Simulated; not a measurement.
**Single-point calculation of CH3AlS**

CH3AlS, SMILES [CH2]1[AlH][S]1, computed with RKS PBE-D4/def2-TZVPP.

The geometry is a minimum found at another level. The geometry comes from this level: PBE0-D4/def2-TZVP.

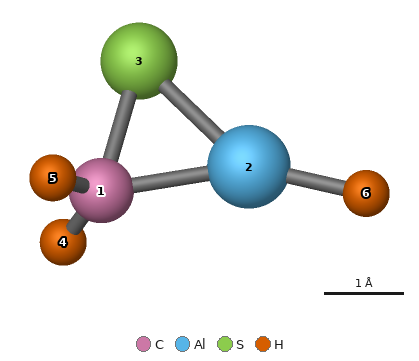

Figure 1. The input geometry (ball-and-stick view, seen at a tilt; atoms are numbered from 1 in the order of the input). Sticks mark near contacts. Bond lengths as drawn: Al–C 1.91 Å, Al–H 1.57 Å, Al–S 2.11 Å, C–H 1.09 Å and C–S 1.91 Å.

### Input
```yaml
crystal:
  periodic: [false, false, false]
  atoms:
    - {symbol: C, position_ang: [-0.246519, -0.168928, -0.755736]}
    - {symbol: Al, position_ang: [0.242892, 0.504986, 0.965905]}
    - {symbol: S, position_ang: [0.518176, -1.506045, 0.372044]}
    - {symbol: H, position_ang: [-1.271718, -0.417874, -1.018611]}
    - {symbol: H, position_ang: [0.361908, -0.009961, -1.642674]}
    - {symbol: H, position_ang: [0.395250, 1.597822, 2.079062]}
basis:
  gaussian: {orbitals: def2-TZVPP}
hamiltonian: {xc: pbe, dispersion: d4}
```

Run on 2 threads of Arm Neoverse V2, 23 GiB of memory available, shared host.

Command:
```bash
dft run in.yaml --threads 2 --pin off --events-out ev --progress --plain --max-ram 4352MiB
```

### Log
```
Functional definition: PBE
  name "PBE"
  cite "Perdew, Burke & Ernzerhof, Phys. Rev. Lett. 77, 3865 (1996) doi:10.1103/PhysRevLett.77.3865"
  parent pbe
  parameter kappa = 0.804
  parameter beta = 0.06672455060314922
  exchange = pbe_x(kappa = kappa, mu = beta*pi^2/3)
  correlation = pbe_c(beta = beta)
910 factors; their error is unknown
mean field evaluation 1: about -18498.0779 eV, gradient 6.7e1 eV
mean field evaluation 2: about -18461.8301 eV, gradient 1.1e2 eV
mean field evaluation 4: about -18508.8683 eV, gradient 7.8e0 eV
mean field evaluation 8: about -18509.0327 eV, gradient 8.2e-2 eV
mean field evaluation 16: about -18509.0220 eV, gradient 2.1e-5 eV
mean field -18509.02199350 eV, -680.1940123956 hartree, gradient 2.1e-5 eV, S^2 0.000000; 0 other end points of the search recorded, 0 dependent functions left out
reference -18509.02203136 eV, -680.1940137869 hartree; 19, 19 occupied and 138, 138 virtual orbitals, 910 factors
Total energy: -18509.13642702 eV, -680.1982177499 hartree
```

### Summary

| quantity | value |
| --- | --- |
| outcome | converged |
| total energy | −18509.1364 eV |
| mean-field energy | −18509.0220 eV |
| dispersion energy | −0.1144 eV |
| SCF solution under orbital rotations | stable |
| wall time | 1.6 s (CPU time 2.9 s) |
| peak memory | 0.16 GiB |
